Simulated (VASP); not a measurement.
# The band structure of Nb

Nb, cubic, space group Im3̄m (No. 229), a = 3.264 Å. The plot shows bands taken from a PBEsol calculation by VASP (10 × 10 × 10 k-points). Zero is the Fermi level.

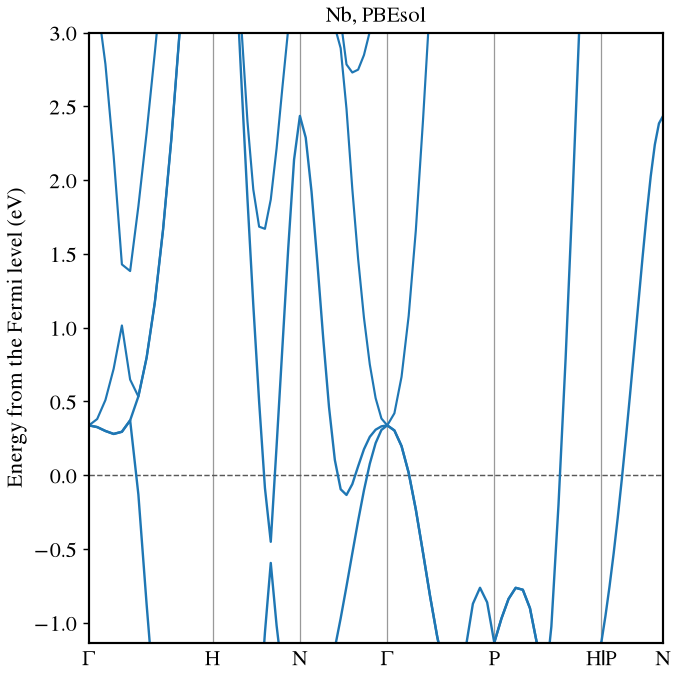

There is no gap: two bands pass through the Fermi level on the path. The lowest of them runs from −3.97 eV at H to 0.37 eV between Γ and H (about 33 % of the way from Γ). Another, higher up, runs from −1.57 eV between P and Γ (about 33 % of the way from P) to 5.87 eV at H.

Cost of the run (VASP, SCF and bands, PBEsol, Nb, 1 atom, k-mesh 10×10×10, cutoff 400 eV): 18 s of wall time on 2 MPI ranks of AMD EPYC 7R43 (Zen 3), shared host.
